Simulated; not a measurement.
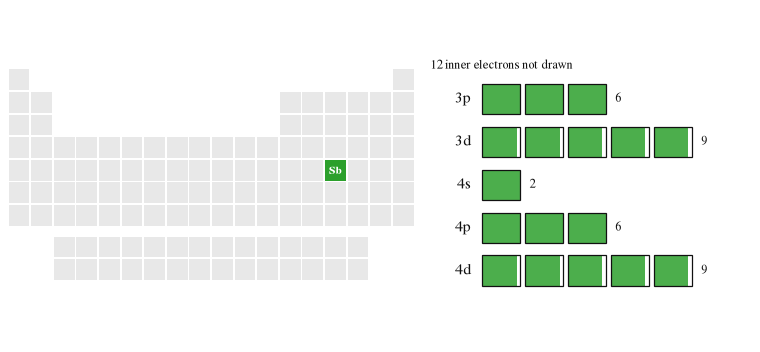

*Left, the place of antimony in the periodic table; right, the outer shells as the input fills them: a box for each of the 2l + 1 orbitals, shaded by the share of the shell that is filled, with the electron count at the right.*

## Run report: Sb⁷⁺, atomic calculation

System: the antimony ion Sb⁷⁺ in the configuration [Ar] 3d9 4s2 4p6 4d9 (high spin).
Method: scalar-relativistic Kohn-Sham, r2SCAN, spin-polarised, spherical densities, finite nucleus (the in-house radial solver).

Input:
```
Z 51
configuration [Ar] 3d9 4s2 4p6 4d9
relativity scalar-relativistic
functional r2scan,r2scan
spin polarised
nucleus finite rms 4.6802 fm
c 137.035999084
```

Energies in input and log are in hartree, lengths in bohr (the nuclear radius in fm).

The program's output:
```
1s      1   1.0000       -1121.07699192
2s      1   1.0000        -175.81511299
2p      1   3.0000        -158.28043970
3s      1   1.0000         -38.50956354
3p      1   3.0000         -32.76391253
3d      1   5.0000         -24.10694776
4s      1   1.0000          -9.58781107
4p      1   3.0000          -7.75709847
4d      1   5.0000          -5.03430270
1s      2   1.0000       -1121.07679794
2s      2   1.0000        -175.67967559
2p      2   3.0000        -158.17966878
3s      2   1.0000         -38.37923536
3p      2   3.0000         -32.62727811
3d      2   4.0000         -23.93827168
4s      2   1.0000          -9.52013759
4p      2   3.0000          -7.69064656
4d      2   4.0000          -4.97061163
Etot -6450.055545525464
Ekin 6747.837452756268
Encl -15404.089225571619
Eh 2371.9224381049967
Exc -165.72621081511113
err 8.419471515944172e-07
it 12
```

Orbitals:

```csv
orbital,occupation,energy (eV),⟨r⟩ (bohr),outer maximum (bohr)
1s up,1,−30506.1,0.02843,0.0183
1s down,1,−30506.1,0.02843,0.0183
2s up,1,−4784.2,0.1225,0.104
2s down,1,−4780.5,0.1225,0.104
2p up,3,−4307.0,0.1071,0.0831
2p down,3,−4304.3,0.1071,0.0830
3s up,1,−1047.9,0.3275,0.298
3s down,1,−1044.4,0.3277,0.298
3p up,3,−891.551,0.3253,0.292
3p down,3,−887.833,0.3256,0.292
3d up,5,−655.983,0.3011,0.243
3d down,4,−651.394,0.3016,0.243
4s up,1,−260.898,0.7700,0.710
4s down,1,−259.056,0.7711,0.711
4p up,3,−211.081,0.8187,0.744
4p down,3,−209.273,0.8203,0.745
4d up,5,−136.990,0.9231,0.803
4d down,4,−135.257,0.9271,0.805
```

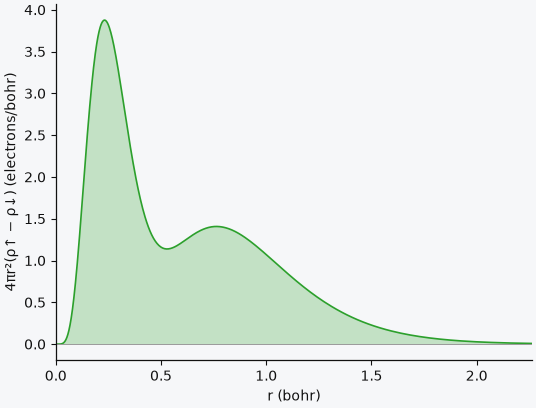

*The radial spin density.*

The curve integrates to 2 unpaired electrons, held by 3d (+1) and 4d (+1). Its largest value, 3.88 electrons/bohr, lies near r = 0.23 bohr. Regions of the opposite sign are negligible.

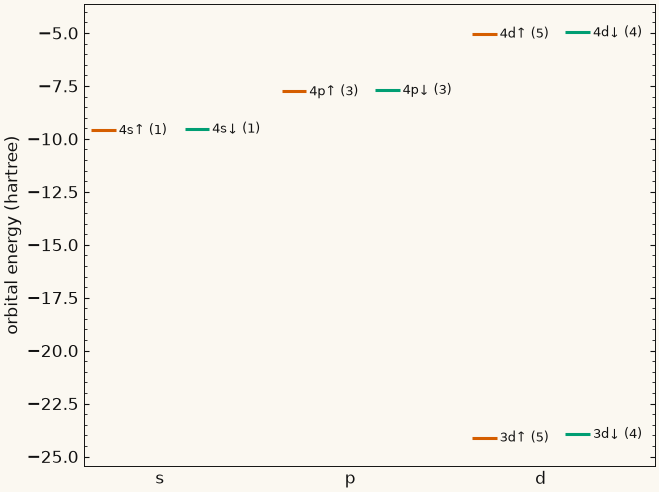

*The outer levels are drawn (occupations in brackets, up spins at the left of each column and down spins at the right).*

The highest occupied level is 4d down at −4.97 hartree. The highest 4 occupied levels, from the top down, are 4d down (−4.97 hartree), 4d up (−5.03 hartree), 4p down (−7.69 hartree), 4p up (−7.76 hartree). The largest exchange splitting (down less up) among the shells drawn in both spins is that of 3d, 0.169 hartree. The open 3d shell lies under a filled one.

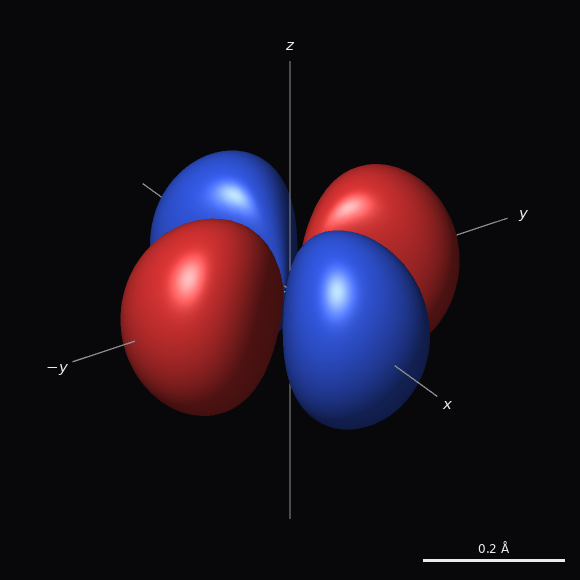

*One occupied orbital of down spin is shown. The surface of constant |ψ| that holds about 85 % of the electron is drawn, blue where ψ is positive and red where it is negative. The radial function comes from the spherical calculation and is multiplied by a real spherical harmonic; the overall sign is chosen so that the largest lobe of P(r) is positive; at the scalar-relativistic level it is the large component.*

It is 3d(x²−y²) of down spin. It has two nodal planes at 45° to x and y and no radial node. The maximum of P² lies at 0.243 bohr, ⟨r⟩ = 0.302 bohr, 90 % of the charge lies within 0.473 bohr, and the eigenvalue is −651.4 eV, with 4 electrons in the shell for this spin.

Results in brief:

```
                       quantity                      value
                        outcome                  converged
                   total energy         −6450.0555 hartree
                 kinetic energy          6747.8375 hartree
        electron–nucleus energy        −15404.0892 hartree
                 Hartree energy          2371.9224 hartree
    exchange–correlation energy        −165.726211 hartree
radius at density 0.001 e/bohr³                  2.35 bohr
                 SCF iterations                         12
                       hardware  1 CPU thread, shared host
```

Run time: the run behind this took 0.2 s of wall time on one thread (processor not recorded).
